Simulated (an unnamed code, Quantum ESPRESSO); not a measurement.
# ScBi (Fm-3m): zone-centre phonons, part 2 of 2

Aim: the zone-centre modes of ScBi (Fm-3m).

Quantum ESPRESSO 7.5; DFT PBEsol, scalar-relativistic, plane waves, PseudoDojo norm-conserving pseudopotentials.

So far. Step 5 (Zone-centre response): The acoustic modes at Γ come out as far as 3.8 cm⁻¹ from zero, where they should vanish, a small numerical error. The relaxed cell has a = 5.940 Å (conventional setting).

### 6. Modes with the sum rule

A rigid shift of the crystal must cost nothing, but grids and finite bases break this; the acoustic sum rule is imposed before the matrix is diagonalised again.

dynmat.in reads:

```
&input
   fildyn = 'g.dyn'
   asr = 'simple'
   fileig = 'dynmat.eig'
/
```

Started as:

```console
> dynmat.x -in dynmat.in > dynmat.out
```

Numbers of over 12 decimals in the logs are rounded to 6 here.

The program printed:

```text
[banner, memory and clock lines left out]
Program DYNMAT v.7.5

     Reading Dynamical Matrix from file g.dyn
     ...Force constants read
     ...epsilon and Z* not read (not found on file)
     A direction for q was not specified:TO-LO splitting will be absent

     Polarizability (A^3 units)
     multiply by 1.000000 for Clausius-Mossotti correction
         0.000000    0.000000    0.000000
         0.000000    0.000000    0.000000
         0.000000    0.000000    0.000000

     IR activities are in (D/A)^2/amu units

# mode   [cm-1]    [THz]      IR
    1      0.00    0.0000    0.0000
    2      0.00    0.0000    0.0000
    3      0.00    0.0000    0.0000
    4    193.94    5.8140    0.0000
    5    193.94    5.8140    0.0000
    6    193.94    5.8140    0.0000
```

Unit eigenvectors of the mass-weighted matrix after the sum rule; no LO-TO term. The modes at Γ (shares of kinetic energy by element, %):

```tsv
mode	frequency (cm⁻¹)	symmetry	Sc %	Bi %
1	0.0	acoustic	18	82
2	0.0	acoustic	18	82
3	0.0	acoustic	18	82
4	193.9	T1u	82	18
5	193.9	T1u	82	18
6	193.9	T1u	82	18
```

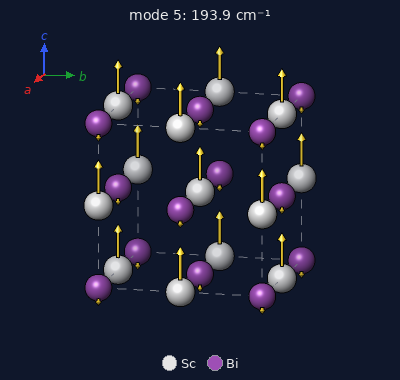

Displacement patterns of mode 5 at Γ; arrows are exaggerated. Some periodic images of atoms are drawn too.

The rule moves no optical mode by more than 0.1 cm⁻¹.

### 7. Sum rules set otherwise: a sum rule for molecules or wires on a crystal

This rule also removes rotations, which suits wires and not a crystal; it is tried to see the harm.

dynmat.in reads:

```
&input
   fildyn = 'g.dyn'
   asr = 'one-dim'
   fileig = 'dynmat.eig'
/
```

Started as:

```console
> dynmat.x -in dynmat.in > dynmat.out
```

The program printed:

```text
[banner, memory and clock lines left out]
Program DYNMAT v.7.5

     Reading Dynamical Matrix from file g.dyn
     ...Force constants read
     ...epsilon and Z* not read (not found on file)
asr rotation axis in 1D system=    3
     Acoustic Sum Rule: || Z*(ASR) - Z*(orig)|| =    0.000000E+00
     Acoustic Sum Rule: ||dyn(ASR) - dyn(orig)||=    2.105012E-01
     A direction for q was not specified:TO-LO splitting will be absent

     Polarizability (A^3 units)
     multiply by 1.000000 for Clausius-Mossotti correction
         0.000000    0.000000    0.000000
         0.000000    0.000000    0.000000
         0.000000    0.000000    0.000000

     IR activities are in (D/A)^2/amu units

# mode   [cm-1]    [THz]      IR
    1     -0.00   -0.0000    0.0000
    2     -0.00   -0.0000    0.0000
    3     -0.00   -0.0000    0.0000
    4      0.00    0.0000    0.0000
    5    193.87    5.8122    0.0000
    6    193.87    5.8122    0.0000
```

The run ended normally, but on settings that are not sound.

The fault: a sum rule for molecules or wires on a crystal; 1 optical mode is projected out to zero frequency, as if it were a rotation.

For a crystal the rule has to be 'simple' or 'crystal'.

Zone-centre frequencies as printed; negative means imaginary. Modes:

```tsv
mode	frequency (cm⁻¹)
1	0
2	0
3	0
4	0
5	193.9
6	193.9
```

### 8. Cross-check with the unnamed code

The same cell goes through another code, with its own cutoff. It uses its own PAW datasets, so the potentials differ. Its k mesh is centred on Γ.

This step: DFT PBEsol, scalar-relativistic, plane waves, PAW (unnamed code).

input.yaml reads:

```yaml
crystal:
  lattice:
    - [-2.970194678, 0.0, 2.970194678]
    - [0.0, 2.970194678, 2.970194678]
    - [-2.970194678, 2.970194678, 0.0]
  atoms:
    - { symbol: Sc, position: [0.5, 0.5, 0.5] }
    - { symbol: Bi, position: [0.0, 0.0, 0.0] }
kpoints:
  mp_grid: { grid: [10, 10, 10] }
hamiltonian:
  xc: pbesol
scf:
  occupations: { method: cold, width: 0.27211 }
output:
  eigenvalues: true
phonons:
  method: dfpt
```

Started as:

```console
> dft run input.yaml --threads 4 --pin off --max-ram 8192MiB --backend cpu --events-out ev --progress --plain --runs-dir out
```

The program printed:

```text
Engine: dft, aarch64-unknown-linux-gnu
Pseudopotentials: kind: paw
Pseudopotential: Sc, paw, valence charge 11, recommended cutoff 420 eV (normal), Sc.paw
Pseudopotential: Bi, paw, valence charge 15, recommended cutoff 420 eV (normal), Bi.paw
Functional definition: PBEsol
  exchange = pbesol_x
  correlation = pbesol_c
Crystal: 2 atoms, lattice volume = 52.406 Å³
Basis set: ecut = 420 eV, 965 PW (Γ), exchange–correlation on 60×60×60 points (8 copies of the dense FFT grid, shifted against one another)
Bands: 17, of which v1, the nominal top of the filled ones, is band 13 counted from 1 (12 counted from 0)
Symmetry: 48 space group operations
k-points: 102 of 1000 (irreducible under 8 space group operations, time reversal used)
Non-local potential: Sc, projectors of the file, l = 0: 3, l = 1: 2, l = 2: 3, l = 3: 1
Non-local potential: Bi, projectors of the file, l = 0: 2, l = 1: 2, l = 2: 2, l = 3: 2
PAW form: soft (Blöchl's): semilocal exchange-correlation on the pseudo side does not see the compensation charge
PAW frozen core: Sc, regenerated for the run's functional, and the local potential with it (the file was generated under x = pbe(κ = 0.804, μ = 0.219515), c = pbe(β = 0.066725))
PAW frozen core: Bi, regenerated for the run's functional, and the local potential with it (the file was generated under x = pbe(κ = 0.804, μ = 0.219515), c = pbe(β = 0.066725))
PAW one-centre angular grid: Sc, 590 points (default); XC on 64 Gauss nodes
PAW one-centre angular grid: Bi, 590 points (default); XC on 64 Gauss nodes
Initial density: superposition of atomic densities (neutral atoms: chi_scale 0, normalization atom), corrected by the library's trained network
Initial wavefunctions: pseudopotential atomic-orbital guess
Functional: x = pbesol(κ = 0.804, μ = 0.123457), c = pbesol(β = 0.046)
SCF iter   1: F=—  HF=-14354.850235 eV  |F-HF|=—  |Δ(HF+E_count)|=         —  Δρ=5.21e-3  dr2=2.04e-2  ethr=1.77e-3  ⟨swp⟩=5.0  Hψ=15492  notcnv=0
automatic band count: the SCF goes on with 21 bands, as 17 were too few: they end inside the smearing window of the response
preconditioner: auto → Kerker (q_TF=auto, 2.427 Å⁻¹)  [metal: Δε(μ)=0.144 eV  Ē_g=8.347 eV  σ=0.272 eV  W_gap=0.37  n_scr=14 (ndim 8)  ℏωp=14.5 eV  f_vac=0.000  D(μ)=0.26/eV (n_scr^D=0)]
SCF iter   2: F=—  HF=-14354.845024 eV  |F-HF|=—  |Δ(HF+E_count)|=   5.21e-3  S|Δr|=    0.00e0  Δρ=1.29e-3  dr2=1.24e-3  ethr=7.86e-5  ⟨swp⟩=1.0  Hψ=2958  notcnv=0
SCF iter   3: F=—  HF=-14354.844809 eV  |F-HF|=—  |Δ(HF+E_count)|=   2.15e-4  S|Δr|=    0.00e0  Δρ=5.40e-4  dr2=1.77e-4  ethr=4.76e-6  ⟨swp⟩=2.3  Hψ=2514  notcnv=0
SCF iter   4: F=—  HF=-14354.844817 eV  |F-HF|=—  |Δ(HF+E_count)|=   8.32e-6  S|Δr|=    0.00e0  Δρ=1.48e-4  dr2=1.97e-5  ethr=6.80e-7  ⟨swp⟩=2.1  Hψ=2146  notcnv=0
SCF iter   5: F=—  HF=-14354.844819 eV  |F-HF|=—  |Δ(HF+E_count)|=   2.02e-6  S|Δr|=    0.00e0  Δρ=2.99e-5  dr2=6.35e-7  ethr=7.60e-8  ⟨swp⟩=2.0  Hψ=2314  notcnv=0
SCF iter   6: F=—  HF=-14354.844817 eV  |F-HF|=—  |Δ(HF+E_count)|=   2.50e-6  S|Δr|=    0.00e0  Δρ=8.76e-6  dr2=3.87e-8  ethr=2.44e-9  ⟨swp⟩=2.1  Hψ=2289  notcnv=0
SCF iter   7: F=—  HF=-14354.844817 eV  |F-HF|=—  |Δ(HF+E_count)|=   1.07e-8  S|Δr|=    0.00e0  Δρ=2.18e-6  dr2=2.21e-9  ethr=1.49e-10  ⟨swp⟩=2.8  Hψ=3259  notcnv=0
SCF iter   8: F=—  HF=-14354.844817 eV  |F-HF|=—  |Δ(HF+E_count)|=  4.60e-10  S|Δr|=    0.00e0  Δρ=3.22e-7  dr2=6.23e-11  ethr=8.50e-12  ⟨swp⟩=2.2  Hψ=3167  notcnv=0
SCF iter   9: F=-14354.844817 eV  HF=-14354.844817 eV  |F-HF|=1.82e-12  |Δ(HF+E_count)|=  1.27e-11  S|Δr|=    0.00e0  Δρ=4.22e-8  dr2=4.88e-13  ethr=1.00e-12  ⟨swp⟩=10.3  Hψ=10593  notcnv=0
SCF 1 converged in 9 iterations: F = -14354.844817 eV  dr2 = 4.88e-13
  greatest PAW one-centre occupation: 0.998 electrons in one spin orbital (limit 2), on the Sc atom at site 0 (counted from 0), in its partial waves of l = 0
DFPT response loops at Γ: preconditioner auto → Kerker (q_TF=auto, 2.427 Å⁻¹) (partly filled bands, converged f_vac=0.000); β = 1.00, the filter's whole step (`scf.mixing.beta` (0.50) is not read by the response loops under this deck's `scf.mixing.preconditioner`; to damp them name `kerker` or `kerker_dos`, under which they read `scf.mixing.beta`, and type it under 1.00, their step now; both keys bind the ground state too); Broyden in place of MSR1
SCF converged after 9 iterations
Stability not checked: this state was not tested for a lower state beside it, because cold or Methfessel-Paxton smearing, or corrected tetrahedra, fill the levels in a way that the test cannot read (fill_not_monotonic; see scf.lower_state_search)
Free energy (F): -14354.844817 eV
Harris-Foulkes:  -14354.844817 eV  (|F-HF|=1.82e-12)
Internal energy: -14354.849325 eV  (E = F + TS)
E sigma→0 (E₀):  -14354.846319 eV
Entropy (-TS):   0.004508 eV (2.254 meV/atom)
Fermi energy:    11.217094 eV
Step filling:    the computed levels leave a gap of 0.0000 eV = 0.0 smearing widths at the electron count; against every level under it full and every level over it empty, smearing changes F+E_penalty+E_count by +0.050 meV and its σ→0 estimate by -1.452 meV
--- Per-component energies (eV) ---
  E_band       = -234.886432
  E_kinetic    = 567.072828
  E_local      = -2252.877980  (includes V_loc(G=0)·N_el)
  E_nonlocal   = 643.164595
  E_hartree    = 742.640624
  E_xc         = -254.168280
  E_vxc        = -273.741741  (∫ρ·V_xc dr)
  E_paw        = -11442.355592  (= ΣΔE_a)
  E_vpaw       = -403.784923  (= ΣTr[D̂ρ^β])
  E_aug_tail   = -0.000447  (compensation charges beyond the density's cutoff)
  E_ewald      = -2358.543851
  E_core_change = 0.218777  (= ΣΔE_core)
  E_smearing   = 0.004508  (= −TS)
  E_closure    = 0.000000  (closes the sum)
  Σ components = -14354.844817   (vs F -14354.844817, Δ=0.00e0)
--- Band table (eV; the first three rows and the last of 102) ---
  k-point 0: bands = [... 9 lower, -0.5854, 11.9419, 11.9419, 11.9419, 12.3814, 12.3814, 12.5696, 12.5696, ... 4 higher]
  k-point 1: bands = [... 9 lower, -0.4859, 10.9947, 11.4488, 11.4488, 12.1006, 12.1006, 12.4963, 13.5010, ... 4 higher]
  k-point 2: bands = [... 9 lower, -0.2040, 9.3949, 10.6673, 10.6673, 12.2755, 12.2755, 12.5233, 14.5417, ... 4 higher]
  k-point 101: bands = [... 9 lower, 0.8013, 7.5134, 10.3011, 10.3011, 10.7668, 12.8321, 13.2721, 13.2721, ... 4 higher]
--- Phonons (Γ-DFPT): 2 representative perturbations + reference, on 102 of 1000 k-points (Σ response iterations 6) ---
  k mesh reduced under 8 symmetry operations, with k and −k counted as one. Each operation leaves every solved perturbation unchanged. A smaller set is not used because it would not reduce the number of displacements times k-points to solve
  ASR residual: 7.794e-6 → 0.000e0 eV/Å²; symmetrization residual: 1.100e-6 eV/Å²
  ASR residual per site (eV/Å²): 4.98e-6 7.79e-6
  Γ frequencies (cm⁻¹): 0.00 0.00 0.00 194.19 194.19 194.19
  non-analytic LO–TO correction: not included (Born effective charges unavailable; polar crystals: no LO–TO splitting at Γ)
```

It took 13 s on 4 threads; peak memory 0.64 GiB.

Read from the output:

- sum-rule residual before enforcement: 7.79e-6 eV/Å²
- highest optical zone-centre mode (no LO-TO term): 194.2 cm⁻¹
- lowest optical zone-centre mode: 194.2 cm⁻¹

### 9. Side by side: QE PseudoDojo and the unnamed code, PAW

Worked out from the results:

| Property | Result |
| --- | --- |
| root-mean-square difference | 0.25 cm⁻¹ |
| largest difference | 0.25 cm⁻¹ |

Frequencies side by side, by row:

```tsv
q (reciprocal lattice)	mode	QE PseudoDojo (cm⁻¹)	unnamed code, PAW (cm⁻¹)
0 0 0	1	0	0
0 0 0	2	0	0
0 0 0	3	0	0
0 0 0	4	193.9	194.2
0 0 0	5	193.9	194.2
0 0 0	6	193.9	194.2
```

At the zone centre the largest difference (acoustic modes at Γ apart) is 0.1 % of the highest mode.

### 10. Summary of results

```json
{
  "space group after relaxation": "Fm-3m",
  "volume per atom": "26.2 Å³",
  "highest optical zone-centre mode (no LO-TO term)": "193.9 cm⁻¹",
  "imaginary optical modes at the zone centre (no q mesh in this session)": "none",
  "largest difference from the unnamed code, PAW": "0.25 cm⁻¹"
}
```

At the PBEsol level the optical modes of ScBi (Fm-3m) at the zone centre lie at 194 cm⁻¹. QE PseudoDojo and the unnamed code, PAW agree to 0.25 cm⁻¹ (0.1 % of the highest mode compared) on all solved modes but the acoustic ones at Γ, without the LO-TO term. These are harmonic frequencies at zero temperature: anharmonic shifts and linewidths and thermal expansion are left out. Spin-orbit coupling is left out, which can matter for the heavy elements here. In a metal the frequencies hang on the k mesh and the smearing, most of all near Kohn anomalies. The structure comes from a database and need not be the phase that is stable at ambient conditions.

[Host names and launcher messages were left out of these logs when they were recorded.]

[Logs are printed without paths, hosts, clocks, repeated set-up lines and the standing remarks that a program may print on its own settings, such as how far it seeks lower states.]

[Hosts, paths, dates, database ids (printed as entryN), source tags and the programs' standing remarks are cut or masked in the printed files.]
